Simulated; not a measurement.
# CeIn3: Hubbard U from linear response

Linear response gives U from how a shell's filling answers a small shift of its potential. The runs below do this for CeIn3.

Main program and level: unnamed code; functionals named at each step; plane waves, U on orthogonalised atomic orbitals unless named otherwise, collinear spin, no spin–orbit coupling.

In doubt: a part-filled 4f shell, where there is one, can sit in one of many states, so energies may not be the lowest and differences between runs may mislead; too few empty bands were carried (steps 4, 5), so the values of those runs are not to be relied on.

**1. The starting structure**

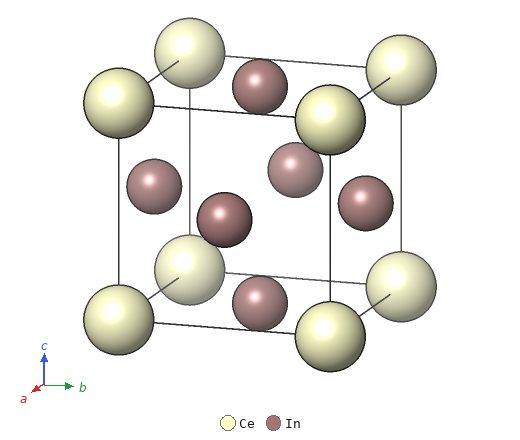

Start, viewed slightly off an axis; cerium light yellow, indium brown. Some periodic images of atoms are drawn too.

Open 4f shells have many stationary orbital fillings and no spin–orbit coupling acts here, so energy differences of a few meV can stem from the filling and not from the order.

**2. The reference order**

The response depends on the magnetic state, so a state is chosen first, with a typed U.

3 starts were run under PBE with U = 6.12 eV on Ce f, ortho-atomic projectors; the lowest per atom is taken, and its run is shown. Energies are taken at zero occupation width.

input.yaml reads:

```yaml
crystal:
  lattice:
    - [4.69074, 0.0, 0.0]
    - [0.0, 4.69074, 0.0]
    - [0.0, 0.0, 4.69074]
  atoms:
    - { symbol: Ce, position: [0.0, 0.0, 0.0], spin: 1.0 }
    - { symbol: In, position: [0.0, 0.5, 0.5] }
    - { symbol: In, position: [0.5, 0.0, 0.5] }
    - { symbol: In, position: [0.5, 0.5, 0.0] }
magnetization:
  spin_polarized: true
kpoints:
  mp_grid: { grid: [8, 8, 8] }
hamiltonian:
  xc: pbe
  hubbard:
    sites: [{ species: Ce, l: f, u_eff: 6.12 }]
    projectors: ortho-atomic
scf:
  occupations: { method: fermi_dirac, width: 0.1 }
output:
  eigenvalues: true
```

Run with:

```bash
> dft run input.yaml --threads 4 --pin off --max-ram 8192MiB --backend cpu --events-out ev --progress --plain --runs-dir out
```

Numbers of over 12 decimals in the logs are rounded to 6 here.

The log of the run:

```text
band count auto-derived: 36 (N_el = 51.0; filled up to band 26; 32 by the electrons, moments and atoms)
Engine: dft, aarch64-unknown-linux-gnu
Pseudopotentials: kind: paw
Pseudopotential: Ce, paw, valence charge 12, recommended cutoff 420 eV (normal), Ce.paw
Pseudopotential: In, paw, valence charge 13, recommended cutoff 420 eV (normal), In.paw
Functional definition: PBE
  parameter kappa = 0.804
  parameter beta = 0.066725
  exchange = pbe_x(kappa = kappa, mu = beta*pi^2/3)
  correlation = pbe_c(beta = beta)
Crystal: 4 atoms, lattice volume = 103.211 Å³
Basis set: ecut = 420 eV, 2007 PW (Γ)
Bands: 41, of which v1, the nominal top of the filled ones, is band 26 counted from 1 (25 counted from 0)
Symmetry: 48 space group operations
Space group: Pm-3m (ITA 221), of the structure as read, at distance tolerance 4.7e-5 Å
Magnetic group: BNS 221.92 (UNI 1594), of the structure as read, at distance tolerance 4.7e-5 Å
k-points: 35 of 512
Non-local potential: Ce, projectors of the file, l = 0: 3, l = 1: 2, l = 2: 2, l = 3: 3
Non-local potential: In, projectors of the file, l = 0: 2, l = 1: 2, l = 2: 2, l = 3: 2
PAW form: soft (Blöchl's): semilocal exchange-correlation on the pseudo side does not see the compensation charge
PAW one-centre angular grid: Ce, 590 points (default); XC on 64 Gauss nodes
PAW one-centre angular grid: In, 590 points (default); XC on 64 Gauss nodes
Initial density: superposition of atomic densities (chi_scale 0.1, normalization cell, long waves kept (reshape's long-wave potential 0.00 eV rms))
Initial wavefunctions: pseudopotential atomic-orbital guess
[...]
Magnetization: 1.0186 μB (26.0093 up, 24.9907 down)
Absolute magnetization: 1.0831 μB (∫|ρ↑−ρ↓|, with the PAW one-centre terms)
Spin contamination: 0.0749 ħ² per cell (⟨S²⟩ above its minimum at these occupations)
Per-site moments (μB) at R_I (Å): [(0.998902, 1.368202), (-0.000812642, 1.368202), (-0.00731617, 1.368202), (-0.000812642, 1.368202)]
Free energy (F): -23370.274056 eV
Harris-Foulkes:  -23370.274056 eV  (|F-HF|=1.00e-8)
Internal energy: -23370.219370 eV  (E = F + TS)
E sigma→0 (E₀):  -23370.246713 eV
Entropy (-TS):   -0.054687 eV (-13.672 meV/atom)
Fermi energy:    12.075576 eV
--- Per-component energies (eV) ---
  E_band       = -33.696356
  E_kinetic    = 1098.187669
  E_local      = -3504.260742  (includes V_loc(G=0)·N_el)
  E_nonlocal   = 1058.709461
  E_hartree    = 1366.068963
  E_xc         = -871.366766
  E_vxc        = -548.432851  (∫ρ·V_xc dr)
  E_hubbard    = 0.170511  (on-site DFT+U / exact-exchange correction)
  E_vhub       = -2.811831  (the Hubbard potential's part of the band-sum identity)
  E_paw        = -17939.121694  (= ΣΔE_a)
  E_vpaw       = -867.229352  (= ΣTr[D̂ρ^β])
  E_aug_tail   = 0.000077  (compensation charges beyond the density's cutoff)
  E_ewald      = -4578.606847
  E_smearing   = -0.054687  (= −TS)
  E_closure    = -0.000000  (closes the sum)
  Σ components = -23370.274056   (vs F -23370.274056, Δ=0.00e0)
--- Band table (eV; the first three rows and the last of 150) ---
  k-point 0 ↑: bands = [... 22 lower, 9.0200, 10.9210, 10.9210, 10.9230, 14.0682, 14.0682, 14.1301, 14.6565, ... 11 higher]
  k-point 1 ↑: bands = [... 22 lower, 9.1129, 10.8821, 10.8834, 11.3088, 13.7742, 13.8714, 13.8735, 14.0783, ... 11 higher]
  k-point 2 ↑: bands = [... 22 lower, 9.4012, 10.7524, 10.7608, 12.0771, 12.6577, 13.5471, 13.7156, 14.1031, ... 11 higher]
  k-point 74 ↓: bands = [... 22 lower, 8.5812, 10.5766, 10.5766, 10.5798, 15.2687, 15.4899, 15.5567, 15.7774, ... 11 higher]
Occupation matrices written to <dir>
[key lines of the parts left out:]
SCF converged after 13 iterations (7 of them in the search for the orbital order of the open f shells)
```

Wall time 25 s (4 threads of Arm Neoverse V1, shared host); peak memory 0.77 GiB; 93 s of CPU time.

In the SCF lines HF is the Harris–Foulkes energy and dr2 the Hartree energy of the density residual, in eV; the loop may stop once dr2 is under the threshold and the program's other checks hold. Hψ counts applications of the Hamiltonian.

```tsv
start	atoms	final state	energy (meV an atom)
parallel +	4	ferromagnetic	0.0
compensated q=(1/2,1/2,1/2) +−	8	antiferromagnetic	2.0
compensated q=(0,1/2,1/2) +−	8	antiferromagnetic	1.3
```

Spin moment in the sphere by atom:

```tsv
atom	spin moment in the sphere (μB)
Ce1	0.999
In2	-0.001
In3	-0.007
In4	-0.001
```

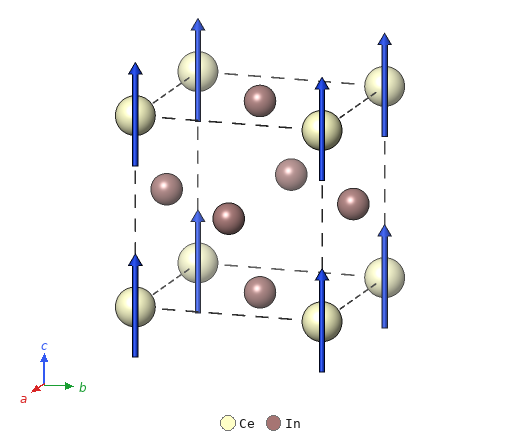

Spin moment in the sphere as arrows, the longest 0.999 μB. Up and down stand for the sign. Arrows give size and sign along the axis of quantisation, drawn up and down the page. Some periodic images of atoms are drawn too.

Spin density of the compensated q=(1/2,1/2,1/2) +− start:

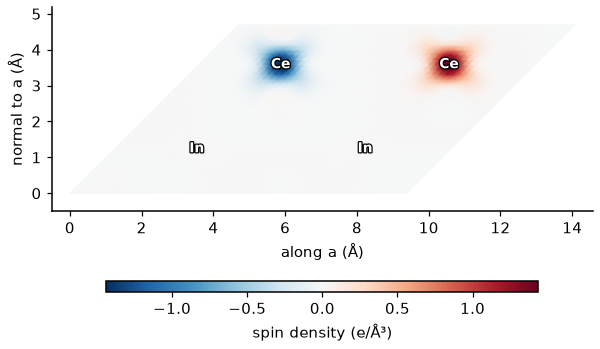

Spin density in the ac plane at fractional y = 0.000, with atoms of Ce and In within 0.2 Å of it. The map starts off the cell's origin, so that atoms lie inside it.

**3. PBE**

A run without U, to see what the plain functional makes of this start.

input.yaml, the sections that differ from step 2:

```yaml
crystal:
  lattice:
    - [4.69074, 0.0, 0.0]
    - [0.0, 4.69074, 0.0]
    - [0.0, 0.0, 4.69074]
  atoms:
    - { symbol: Ce, position: [0.0, 0.0, 0.0], spin: 1.1 }
    - { symbol: In, position: [0.0, 0.5, 0.5] }
    - { symbol: In, position: [0.5, 0.0, 0.5] }
    - { symbol: In, position: [0.5, 0.5, 0.0] }
kpoints:
  mp_grid: { grid: [9, 9, 9] }
hamiltonian:
  xc: pbe
# magnetization, scf, output: as in step 2
```

The log of the run:

```text
[...]
Crystal: 4 atoms, lattice volume = 103.211 Å³
Basis set: ecut = 420 eV, 2007 PW (Γ)
Bands: 36, of which v1, the nominal top of the filled ones, is band 26 counted from 1 (25 counted from 0)
Symmetry: 48 space group operations
[...]
k-points: 35 of 729
[...]
Starting moments: Σ|m| = 1.1 μB on 1 of 4 sites
[...]
SCF iter   1: F=—  HF=-23372.414616 eV  |F-HF|=—  |Δ(HF+E_count)|=         —  Δρ=5.26e-2 (↑5.05e-2 ↓5.26e-2)  dr2=5.21e0  dr2_m=2.89e-1  M=0.408 μB ∫|m|=0.414 μB  β_m=0.30  ethr=3.10e-3  ⟨swp⟩=6.0  Hψ=9768  notcnv=0
[...]
SCF iter  12: F=-23370.912665 eV  HF=-23370.912665 eV  |F-HF|=5.85e-9  |Δ(HF+E_count)|=   2.32e-9  Δρ=2.14e-6 (↑2.14e-6 ↓1.67e-7)  dr2=6.08e-9  dr2_m=1.05e-9  M=0.846 μB ∫|m|=0.852 μB  ethr=7.40e-12  ⟨swp⟩=1.0  Hψ=6739  notcnv=0
SCF 1 converged in 12 iterations: F = -23370.912665 eV  dr2 = 6.08e-9
[...]
the search or the solves at the SCF's close seem to have found levels that the self-consistency loop had missed (the run counts 2). By its estimate they hold under 1e-12 electrons; where the run keeps them, the occupations were computed again with them
SCF converged after 12 iterations
Magnetization: 0.8457 μB (25.9228 up, 25.0772 down)
Absolute magnetization: 0.8521 μB (∫|ρ↑−ρ↓|, with the PAW one-centre terms)
[...]
Per-site moments (μB) at R_I (Å): [(0.736817, 1.368202), (0.012803, 1.368202), (0.012803, 1.368202), (0.012803, 1.368202)]
Free energy (F): -23370.912665 eV
[...]
Internal energy: -23370.696994 eV  (E = F + TS)
E sigma→0 (E₀):  -23370.804830 eV
Entropy (-TS):   -0.215672 eV (-53.918 meV/atom)
Fermi energy:    11.919186 eV
[...]
--- Band table (eV; the first three rows and the last of 70) ---
  k-point 0 ↑: bands = [... 22 lower, 10.7712, 10.7712, 10.7712, 11.9728, 11.9728, 11.9728, 12.4234, 12.6213, ... 6 higher]
  k-point 1 ↑: bands = [... 22 lower, 10.7570, 10.7570, 11.0729, 11.9420, 11.9680, 11.9680, 12.4223, 12.5796, ... 6 higher]
  k-point 2 ↑: bands = [... 22 lower, 10.6994, 10.6994, 11.6201, 11.8130, 11.9627, 11.9627, 12.4196, 12.4834, ... 6 higher]
  k-point 34 ↓: bands = [... 22 lower, 8.8875, 10.4640, 10.5901, 10.5901, 12.7150, 12.7150, 12.7176, 12.7781, ... 6 higher]
```

The job ended after 8.4 s (4 threads; peak memory 0.56 GiB; 29 s of CPU time).

Read from the output:

| Quantity | Value |
| --- | --- |
| magnetization | 0.846 μB |
| final state | ferromagnetic |
| largest moment | 0.737 μB |

**4. PBE, one cell**

The cheapest recipe shifts the site in the one cell.

input.yaml, as its differences from that of step 3:

```diff
@@ -13,5 +13,8 @@
 kpoints:
-  mp_grid: { grid: [9, 9, 9] }
+  mp_grid: { grid: [6, 6, 6] }
 hamiltonian:
   xc: pbe
+  hubbard:
+    sites: [{ species: Ce, l: f, u_eff: linear-response }]
+    projectors: ortho-atomic
 scf:
```

The log of the run:

```text
[...]
davidson cushion auto → on  (block headroom 5 < Hubbard manifold empty extent 7; pin scf.eigensolver.cushion to override)
LR-U cycle 1: input U_eff = [0.000] eV
Crystal: 4 atoms, lattice volume = 103.211 Å³
Basis set: ecut = 420 eV, 2007 PW (Γ)
Bands: 32, of which v1, the nominal top of the filled ones, is band 26 counted from 1 (25 counted from 0)
Symmetry: 48 space group operations
[...]
k-points: 20 of 216
[...]
Starting moments: Σ|m| = 1.1 μB on 1 of 4 sites
[...]
iter 1 solved again at ethr=2.22e-2 eV; its pass at ethr=1.00e-1 eV (dr2=1.13e1 eV) is discarded
[...]
SCF iter  15: F=—  HF=-23370.923376 eV  |F-HF|=—  |Δ(HF+E_count)|=   2.03e-2  Δρ=3.46e-3 (↑3.46e-3 ↓3.27e-3)  dr2=3.01e-2  dr2_m=5.24e-3  M=0.730 μB ∫|m|=0.749 μB  β_m=0.30  ethr=1.51e-4  ⟨swp⟩=2.8  Hψ=2979  notcnv=0
[...]
spin-set hold released at iteration 15 (site moments' squared step at or under half its running peak, from the soft ceiling on): the magnetisation degrees of freedom join the quasi-Newton model from the next iteration; the mixer history was flushed
SCF iter  16: F=—  HF=-23370.928609 eV  |F-HF|=—  |Δ(HF+E_count)|=   5.23e-3  Δρ=7.03e-3 (↑7.03e-3 ↓1.79e-3)  dr2=3.89e-2  dr2_m=1.71e-2  M=0.833 μB ∫|m|=0.852 μB  β_m=0.24  ethr=5.90e-5  ⟨swp⟩=4.2  Hψ=3371  notcnv=0
[...]
SCF iter  28: F=-23370.931504 eV  HF=-23370.931504 eV  |F-HF|=3.64e-12  |Δ(HF+E_count)|=  2.55e-11  Δρ=7.13e-8 (↑7.13e-8 ↓1.79e-8)  dr2=5.62e-12  dr2_m=1.16e-12  M=0.799 μB ∫|m|=0.817 μB  ethr=1.00e-12  ⟨swp⟩=2.0  Hψ=2816  notcnv=0
the highest band holds 1.165e-2 of 1 at k-index 19 (spin ↑), k = (-0.5000, -0.5000, -0.5000), over the threshold 1e-3 (by scf.eigensolver.empty_state_threshold) — raise scf.n_extra_bands (try 37 bands in all)
SCF 1 converged in 28 iterations: F = -23370.931504 eV  dr2 = 5.62e-12
[...]
Starting moments: Σ|m| = 1.1 μB on 1 of 4 sites; this step starts from the density that it was given
[...]
eigensolver tolerance schedule: the retry pair's looser diagonalisation over-reported the residual by 0.10 of it (diagonalisation noise at 0.11 of the residual, at the tolerance the schedule requests for it); recorded, not acted on — ethr = c·dr2/N_el stays at c = 1.0e-1
[...]
SCF 2 converged in 10 iterations: F = -23370.917686 eV  dr2 = 5.56e-13
[...]
LR-U cycle 1: largest |computed − input| of the U and V asked for = 4.9995 eV
LR-U result after 1 cycle(s), on one cell, whose images are shifted too, at d_alpha = 0.0125 eV:
  orbit [0]: n₀ = 1.1065, χ₀ = -1.1139 eV⁻¹, χ = -0.1696 eV⁻¹, U = 5.000 eV (written back: yes)
Signs of the perturbation — each orbit's converged response is one sign's alone; on orbit [0], the minus sign is not solved: the plus sign's trace and free energy read its response alike
[...]
SCF 3 converged in 39 iterations: F = -23369.044731 eV  dr2 = 2.55e-10
[...]
Symmetry: 16 space group operations
k-points: 40 of 216
[...]
SCF 4 converged in 8 iterations: F = -23370.326944 eV  dr2 = 2.79e-9
[...]
Symmetry: 12 space group operations
k-points: 32 of 216
[...]
SCF 5 converged in 8 iterations: F = -23370.088056 eV  dr2 = 4.03e-9
[...]
SCF 6 converged in 19 iterations: F = -23370.302591 eV  dr2 = 2.04e-15
[...]
SCF 7 converged in 2 iterations: F = -23370.326944 eV  dr2 = 1.31e-9
Symmetry: 4 space group operations
k-points: 80 of 216
[...]
SCF 8 converged in 3 iterations: F = -23370.326943 eV  dr2 = 6.02e-8
an SCF along what the orbitals of the run's state read of its open shells (or to have them read: on a GPU, or by another smearing), with 44 of the crystal's symmetry operations given up (80 k-points in place of 20), reached no lower state that the run goes on to. This is no proof of a minimum
SCF converged after 2 iterations
Magnetization: 1.0063 μB (26.0031 up, 24.9969 down)
Absolute magnetization: 1.0830 μB (∫|ρ↑−ρ↓|, with the PAW one-centre terms)
[...]
Per-site moments (μB) at R_I (Å): [(0.993945, 1.368202), (-0.00272578, 1.368202), (-0.00871475, 1.368202), (-0.00272578, 1.368202)]
Free energy (F): -23370.326944 eV
[...]
Internal energy: -23370.273773 eV  (E = F + TS)
E sigma→0 (E₀):  -23370.300358 eV
Entropy (-TS):   -0.053170 eV (-13.293 meV/atom)
Fermi energy:    12.014461 eV
[...]
--- Band table (eV; the first three rows and the last of 80) ---
  k-point 0 ↑: bands = [... 22 lower, 9.4510, 10.9103, 10.9103, 10.9120, 14.0729, 14.0729, 14.1352, 14.2651, ... 2 higher]
  k-point 1 ↑: bands = [... 22 lower, 9.4656, 10.8409, 10.8444, 11.5293, 13.3742, 13.5958, 13.7851, 14.0901, ... 2 higher]
  k-point 2 ↑: bands = [... 22 lower, 9.6966, 10.6391, 10.6523, 11.8860, 12.6986, 13.4981, 13.7376, 14.1260, ... 2 higher]
  k-point 39 ↓: bands = [... 22 lower, 8.5682, 10.5755, 10.5755, 10.5816, 15.2405, 15.2405, 15.2761, 15.3284, ... 2 higher]
Occupation matrices written to <dir>
```

Run time: 2.3 min. Hardware: 4 threads; peak memory 1.4 GiB; 8.7 min of CPU time.

Site by site:

```tsv
site	electrons	χ₀ (1/eV)	χ (1/eV)	U (eV)
Ce1	1.106	-1.114	-0.1696	5.00
```

For Ce1 the on-site elements alone give 1/χ₀ − 1/χ = 5.00 eV, the inverses of the full matrices 5.00 eV, and the program reports 5.00 eV. The state, moments and gap printed next belong to the closing SCF at this U.

Numbers from this step:

```yaml
magnetization: 1.006 μB
final_state: ferromagnetic
largest_moment: 0.994 μB
```

U on Ce is 5.00 eV. All images of the site are shifted together here, so the value is not converged.

The run warns that the state on which the response was measured is in doubt.

**5. PBE, q-mesh 2×2×2**

A mesh of wavevectors stands for a supercell in which the shifted site is farther from its images.

input.yaml, as its differences from that of step 4:

```diff
@@ -19,2 +19,3 @@
     projectors: ortho-atomic
+    lr: { qmesh: [2, 2, 2] }
 scf:
```

The log of the run:

```text
[...]
LR-U cycle 1: input U_eff = [0.000] eV
Crystal: 4 atoms, lattice volume = 103.211 Å³
Basis set: ecut = 420 eV, 2007 PW (Γ)
Bands: 32, of which v1, the nominal top of the filled ones, is band 26 counted from 1 (25 counted from 0)
Symmetry: 48 space group operations
[...]
k-points: 20 of 216
[...]
Starting moments: Σ|m| = 1.1 μB on 1 of 4 sites
[...]
SCF iter  28: F=-23370.931504 eV  HF=-23370.931504 eV  |F-HF|=3.64e-12  |Δ(HF+E_count)|=  2.55e-11  Δρ=7.13e-8 (↑7.13e-8 ↓1.79e-8)  dr2=5.62e-12  dr2_m=1.16e-12  M=0.799 μB ∫|m|=0.817 μB  ethr=1.00e-12  ⟨swp⟩=2.0  Hψ=2816  notcnv=0
[...]
SCF 1 converged in 28 iterations: F = -23370.931504 eV  dr2 = 5.62e-12
[...]
LR-U reference ψ shed before the perturbed-orbit SCFs — 0.04 GiB of wavefunction and exchange-operator storage released
NSCF: frozen V_eff on 20 k-points
[...]
DFPT response loops at q = (0, 0, -0.5) (fractional): preconditioner auto → Kerker (q_TF=auto, 2.426 Å⁻¹) (partly filled bands, converged f_vac=0.001); β = 1.00, the filter's whole step (`scf.mixing.beta` (0.30) is not read by the response loops under this deck's `scf.mixing.preconditioner`; to damp them name `kerker` or `kerker_dos`, under which they read `scf.mixing.beta`, and type it under 1.00, their step now; both keys bind the ground state too); Broyden in place of MSR1
[...]
LR-U cycle 1: largest |computed − input| of the U and V asked for = 5.2957 eV
LR-U result after 1 cycle(s), on the 2×2×2 q mesh at shift [0, 0, 0]:
[...]
SCF 3 converged in 8 iterations: F = -23370.316752 eV  dr2 = 8.11e-10
[...]
Symmetry: 12 space group operations
k-points: 32 of 216
[...]
SCF 4 converged in 8 iterations: F = -23370.076489 eV  dr2 = 7.39e-9
[...]
SCF 5 converged in 8 iterations: F = -23370.293620 eV  dr2 = 2.34e-9
[...]
SCF 6 converged in 2 iterations: F = -23370.316752 eV  dr2 = 4.50e-10
Symmetry: 4 space group operations
k-points: 80 of 216
[...]
SCF 7 converged in 3 iterations: F = -23370.316752 eV  dr2 = 4.24e-8
[...]
SCF converged after 2 iterations
Magnetization: 1.0068 μB (26.0034 up, 24.9966 down)
Absolute magnetization: 1.0836 μB (∫|ρ↑−ρ↓|, with the PAW one-centre terms)
[...]
Per-site moments (μB) at R_I (Å): [(0.995099, 1.368202), (-0.00286107, 1.368202), (-0.00864777, 1.368202), (-0.00286107, 1.368202)]
Free energy (F): -23370.316752 eV
[...]
Internal energy: -23370.263715 eV  (E = F + TS)
E sigma→0 (E₀):  -23370.290234 eV
Entropy (-TS):   -0.053037 eV (-13.259 meV/atom)
Fermi energy:    12.017305 eV
[...]
--- Band table (eV; the first three rows and the last of 80) ---
  k-point 0 ↑: bands = [... 22 lower, 9.3028, 10.9133, 10.9133, 10.9151, 14.0726, 14.0726, 14.1348, 14.3743, ... 2 higher]
  k-point 1 ↑: bands = [... 22 lower, 9.3175, 10.8431, 10.8465, 11.5325, 13.4043, 13.6179, 13.7883, 14.0899, ... 2 higher]
  k-point 2 ↑: bands = [... 22 lower, 9.6984, 10.6395, 10.6529, 11.8934, 12.7033, 13.5227, 13.7489, 14.1257, ... 2 higher]
  k-point 39 ↓: bands = [... 22 lower, 8.5697, 10.5758, 10.5758, 10.5815, 15.2752, 15.3825, 15.3825, 15.4741, ... 2 higher]
Occupation matrices written to <dir>
```

It took 3 min on 4 threads; peak memory 1.4 GiB; 12 min of CPU time.

Site by site:

```tsv
site	electrons	χ₀ (1/eV)	χ (1/eV)	U (eV)
Ce1	1.106	-3.994	-0.1800	5.30
```

For Ce1 the on-site elements alone give 1/χ₀ − 1/χ = 5.31 eV, the inverses of the full matrices 5.25 eV, and the program reports 5.30 eV, after an interpolation towards a dense mesh that it makes on unshifted meshes and on single cells of several shells. The state, moments and gap printed next belong to the closing SCF at this U.

This step gave:

```yaml
magnetization: 1.007 μB
final_state: ferromagnetic
largest_moment: 0.995 μB
```

U on Ce is 5.30 eV here against 5.00 eV (+6 %) in the run that differs in the way the response is sampled alone (PBE, one cell), at 1.3 times its CPU time. Only one of the two values carries the program's interpolation, which is part of the difference.

The run warns that the state on which the response was measured is in doubt.

**6. PBE, one cell**

This input is changed on purpose, to see how the response run answers a poor choice.

input.yaml, as its differences from that of step 5:

```diff
@@ -13,3 +13,3 @@
 kpoints:
-  mp_grid: { grid: [6, 6, 6] }
+  mp_grid: { grid: [8, 8, 8] }
 hamiltonian:
@@ -19,5 +19,6 @@
     projectors: ortho-atomic
-    lr: { qmesh: [2, 2, 2] }
+    lr: { max_cycles: 5 }
 scf:
   occupations: { method: fermi_dirac, width: 0.1 }
+  max_iter: 100
 output:
```

The log of the run:

```text
Error: inconsistent input (hamiltonian.hubbard.lr, hamiltonian.hubbard.sites[].u_eff, hamiltonian.hubbard.v[].v): tol/max_cycles/mixing control the self-consistent fixed-point loop, which the one-shot `linear-response` keyword does not run (on `qmesh` it reads tol unless dr2_threshold is set) — spell `self-consistent` on the computed `u_eff:` / `v:` or unset them
```

The job ended after 0.06 s (4 threads; peak memory 0.079 GiB).

The program refused the input before any cycle.

The program's message: “Error: inconsistent input (hamiltonian.hubbard.lr, hamiltonian.hubbard.sites[].u_eff, hamiltonian.hubbard.v[].v): tol/max_cycles/mixing control the self-consistent fixed-point loop, which the one-shot …”

The fault put into the input: cycles asked of a one-shot U.

(Part 1 of 2 ends here.)

[Logs and program files are shortened in this print: banners, set-up blocks, solver, clock and traceback lines can be left out without a mark of their own.]

[Logs are printed without paths, hosts, clocks, repeated set-up lines and the standing remarks that a program may print on its own settings, such as how far it seeks lower states.]

[Hosts, paths, dates, database ids (printed as entryN), source tags and the programs' standing remarks are cut or masked in the printed files.]

[Where a cell is said to come from a database of computed structures, the database is the Materials Project.]
